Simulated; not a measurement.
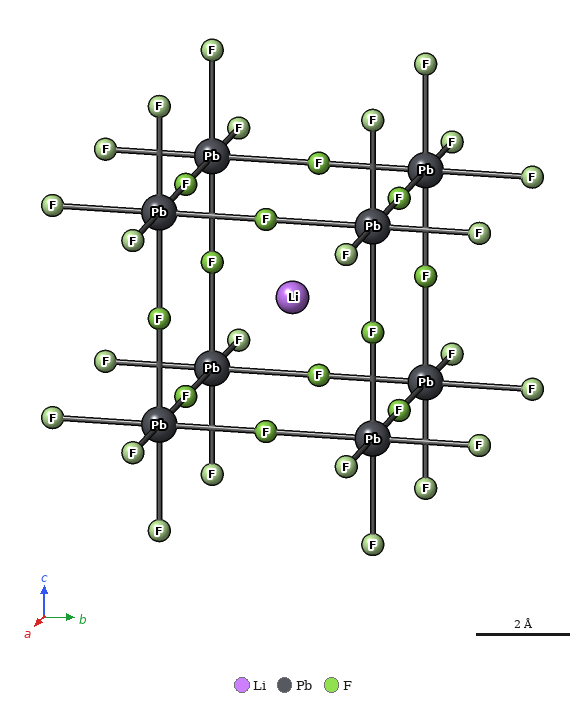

**Figure 1.** The structure as given in the input (ball-and-stick view of the cell of the calculation, seen slightly off an axis; neighbours outside the cell are drawn fainter).

**Single-point calculation of LiPbF3**

LiPbF3 (Pm-3m, 5 atoms in the cell), computed with DFT PBEsol, scalar-relativistic, plane waves, PAW, no spin polarisation.

The structure was made by swapping elements on the sites of another compound; it need not be a known phase. It belongs to a series of runs on one base structure; here: band edges sought over the zone.

## The program's output
```
Engine: dft, x86_64-unknown-linux-gnu
Pseudopotentials: kind: paw
Pseudopotential: Li, paw, valence charge 3, recommended cutoff 420 eV (normal), Li.paw
Pseudopotential: Pb, paw, valence charge 14, recommended cutoff 420 eV (normal), Pb.paw
Pseudopotential: F, paw, valence charge 7, recommended cutoff 420 eV (normal), F.paw
Functional definition: PBEsol
  exchange = pbesol_x
  correlation = pbesol_c
Crystal: 5 atoms, lattice volume = 106.559 Å³
Basis set: ecut = 420 eV, 2103 PW (Γ), exchange–correlation on 64×64×64 points (8 copies of the dense FFT grid, shifted against one another)
Bands: 24, of which v1, the nominal top of the filled ones, is band 19 counted from 1 (18 counted from 0)
Symmetry: 48 space group operations
Space group: Pm-3m (ITA 221), of the structure as read, at distance tolerance 4.7e-5 Å
k-points: 20 of 216
Non-local potential: Li, projectors of the file, l = 0: 3, l = 1: 2, l = 2: 1
Non-local potential: Pb, projectors of the file, l = 0: 2, l = 1: 2, l = 2: 2, l = 3: 2
Non-local potential: F, projectors of the file, l = 0: 2, l = 1: 2, l = 2: 1
PAW form: soft (Blöchl's): semilocal exchange-correlation on the pseudo side does not see the compensation charge
PAW frozen core: Pb, regenerated for the run's functional, and the local potential with it (the file was generated under x = pbe(κ = 0.804, μ = 0.2195149727645171), c = pbe(β = 0.06672455060314922))
PAW frozen core: F, regenerated for the run's functional, and the local potential with it (the file was generated under x = pbe(κ = 0.804, μ = 0.2195149727645171), c = pbe(β = 0.06672455060314922))
PAW one-centre angular grid: Li, 110 points (default); XC on 64 Gauss nodes
PAW one-centre angular grid: Pb, 590 points (default); XC on 64 Gauss nodes
PAW one-centre angular grid: F, 110 points (default); XC on 64 Gauss nodes
Initial density: read from a saved state, or passed on in memory by an earlier SCF of this step, an earlier step, the calling program or the single point that the run made first
Initial wavefunctions: pseudopotential atomic-orbital guess
Functional: x = pbesol(κ = 0.804, μ = 0.12345679012345678), c = pbesol(β = 0.046)
iter 1 solved again at ethr=1.30e-7 eV; its pass at ethr=3.10e-3 eV (dr2=4.95e-5 eV) is discarded
SCF iter   1: F=—  HF=-14361.141681 eV  |F-HF|=—  |Δ(HF+E_count)|=         —  Δρ=1.02e-6  dr2=1.41e-9  ethr=1.30e-7  ⟨swp⟩=3.5  Hψ=3602  notcnv=0
eigensolver tolerance schedule: the retry pair's looser diagonalisation over-reported the residual by 35123.61 of it (diagonalisation noise at an unbounded share of the residual, at the tolerance the schedule requests for it); recorded, not acted on — ethr = c·dr2/N_el stays at c = 1.0e-1
preconditioner: auto → Resta (q_TF=auto, 2.298 Å⁻¹)  ε∞=3.0  [insulator: Δε(μ)=1.732 eV  Ē_g=15.085 eV  σ=0.020 eV  W_gap=1.00  n_scr=26 (ndim 8)  ℏωp=21.6 eV  f_vac=0.333  D(μ)=0.00/eV (n_scr^D=0)  ε∞_Penn≈3.0]
SCF iter   2: F=-14361.141681 eV  HF=-14361.141681 eV  |F-HF|=7.24e-10  |Δ(HF+E_count)|=   5.40e-8  Δρ=1.08e-6  dr2=1.02e-9  ethr=3.71e-12  ⟨swp⟩=7.0  Hψ=2164  notcnv=0
SCF 1 converged in 2 iterations: F = -14361.141681 eV  dr2 = 1.02e-9
  greatest PAW one-centre occupation: 0.999 electrons in one spin orbital (limit 2), on the Li atom at site 0 (counted from 0), in its partial waves of l = 0
NSCF: frozen V_eff on 20 k-points
NSCF: frozen V_eff on 20 k-points
NSCF: frozen V_eff on 20 k-points
NSCF: frozen V_eff on 14 k-points
NSCF: frozen V_eff on 6 k-points
NSCF: frozen V_eff on 6 k-points
NSCF: frozen V_eff on 6 k-points
NSCF: frozen V_eff on 6 k-points
NSCF: frozen V_eff on 3 k-points
NSCF: frozen V_eff on 2 k-points
NSCF: frozen V_eff on 3 k-points
SCF converged after 2 iterations
Free energy (F): -14361.141681 eV
Harris-Foulkes:  -14361.141681 eV  (|F-HF|=7.24e-10)
Internal energy: -14361.141681 eV  (E = F + TS)
E sigma→0 (E₀):  -14361.141681 eV
Fermi energy:    4.279930 eV
--- Per-component energies (eV) ---
  E_band       = -357.385504
  E_kinetic    = 924.120463
  E_local      = -4029.925657  (includes V_loc(G=0)·N_el)
  E_nonlocal   = 540.412746
  E_hartree    = 1598.172188
  E_xc         = -465.757129
  E_vxc        = -450.557344  (∫ρ·V_xc dr)
  E_paw        = -10852.120508  (= ΣΔE_a)
  E_vpaw       = -537.784810  (= ΣTr[D̂ρ^β])
  E_aug_tail   = 0.006169  (compensation charges beyond the density's cutoff)
  E_ewald      = -2076.239397
  E_core_change = 0.189445  (= ΣΔE_core)
  E_smearing   = -0.000000  (= −TS)
  E_closure    = -0.000000  (closes the sum)
  Σ components = -14361.141681   (vs F -14361.141681, Δ=0.00e0)
--- Forces (eV/Å), atoms counted from 1 ---
  atom   1  Li     0.00000000    -0.00000000     0.00000000
  atom   2  Pb    -0.00000000    -0.00000000    -0.00000000
  atom   3  F      0.00000000    -0.00000000     0.00000000
  atom   4  F      0.00000000    -0.00000000    -0.00000000
  atom   5  F     -0.00000000    -0.00000000     0.00000000
  max |Σ_I F_I| component: 4.21e-29 eV/Å
--- Stress (GPa, compression-positive) ---
        0.013029       0.000000       0.000000
       -0.000000       0.013029       0.000000
        0.000000       0.000000       0.013029
  P = ⅓ Tr σ = 0.0130 GPa (0.130 kbar)
--- Band table (eV; the first three rows and the last of 20) ---
  k-point 0: bands = ["-45.3940", "-19.5279", "-19.3630", "-19.3630", "-12.6752", "-12.6752", "-12.6752", "-12.3853", "-12.3853", "-2.6292", "-2.4933", "-2.4933", "-2.4933", "-0.7289", "-0.7289", "-0.7289", "-0.6715", "-0.6715", "-0.6715", "5.1457", "8.6724", "8.6724", "8.6724", "10.9862"]
  k-point 1: bands = ["-45.3940", "-19.5110", "-19.3627", "-19.3534", "-12.6780", "-12.6780", "-12.6751", "-12.4632", "-12.3852", "-3.5268", "-2.4624", "-2.4624", "-1.5485", "-0.7310", "-0.7310", "-0.6874", "-0.6788", "-0.6788", "-0.4676", "5.2793", "8.0404", "8.7300", "8.7300", "10.8154"]
  k-point 2: bands = ["-45.3940", "-19.4828", "-19.3621", "-19.3273", "-12.6836", "-12.6836", "-12.6750", "-12.6191", "-12.3852", "-4.1109", "-2.3990", "-2.3990", "-1.2711", "-0.7423", "-0.7423", "-0.7202", "-0.6885", "-0.6885", "0.5733", "5.4590", "7.2792", "8.9256", "8.9256", "9.8796"]
  k-point 19: bands = ["-45.3940", "-19.3076", "-19.3076", "-19.3076", "-12.8234", "-12.8234", "-12.6980", "-12.6980", "-12.6980", "-6.1100", "-1.2455", "-1.2455", "-1.2455", "-0.6427", "-0.6427", "-0.3711", "-0.3711", "-0.3711", "3.4142", "6.5338", "6.5338", "6.5338", "6.9847", "8.1738"]
```

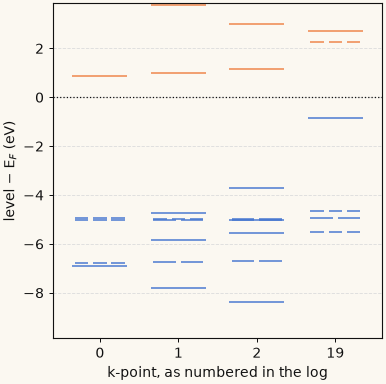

**Figure 2.** Kohn–Sham levels near the Fermi level (dotted) at the few k-points that the log prints; levels within 0.02 eV of each other stand side by side. Among these points the highest filled and lowest empty levels are 1.73 eV apart, which is the gap on the mesh.

This output came from the following input.

## The input
```yaml
crystal:
  lattice:
    - [4.7409269831, 0.0, 0.0]
    - [0.0, 4.7409269831, 0.0]
    - [0.0, 0.0, 4.7409269831]
  atoms:
    - { symbol: Li, position: [0.5, 0.5, 0.5] }
    - { symbol: Pb, position: [0.0, 0.0, 0.0] }
    - { symbol: F, position: [0.0, 0.0, 0.5] }
    - { symbol: F, position: [0.0, 0.5, 0.0] }
    - { symbol: F, position: [0.5, 0.0, 0.0] }
basis:
  ecutwfc: 420
kpoints:
  mp_grid: { grid: [6, 6, 6] }
  band_path: { path: [VBM, CBM], npoints: 2 }
hamiltonian:
  xc: pbesol
scf:
  occupations: { method: gaussian, width: 0.02 }
output:
  forces: true
  stress: true
  eigenvalues: true
checkpoint:
  read: start.run
  write: ck
  compress: false
  write_wavefunctions: false
  write_every: 100000
```

Launched with:
```bash
dft run input.yaml --threads 1 --pin off --max-ram 2560MiB --backend cpu --events-out ev --progress --plain --runs-dir out
```

## Summary

| quantity | value |
| --- | --- |
| outcome | converged |
| space group (tolerance 0.01 Å) | Pm-3m (221) |
| electrons treated | 38 |
| free energy | −14361.1417 eV |
| Fermi energy | 4.280 eV |
| gap on the k-point mesh | 1.73 eV |
| gap on the band path | 1.73 eV |
| pressure | 0.01 GPa |
| largest force (length of the vector) | under 0.001 eV/Å |
| hardware | 1 thread of Intel Xeon (Sapphire Rapids), 64 GiB of memory available, shared host |
| wall time | 5.1 s |
| peak memory | 0.42 GiB |

Spin–orbit coupling is left out, which matters for Pb.
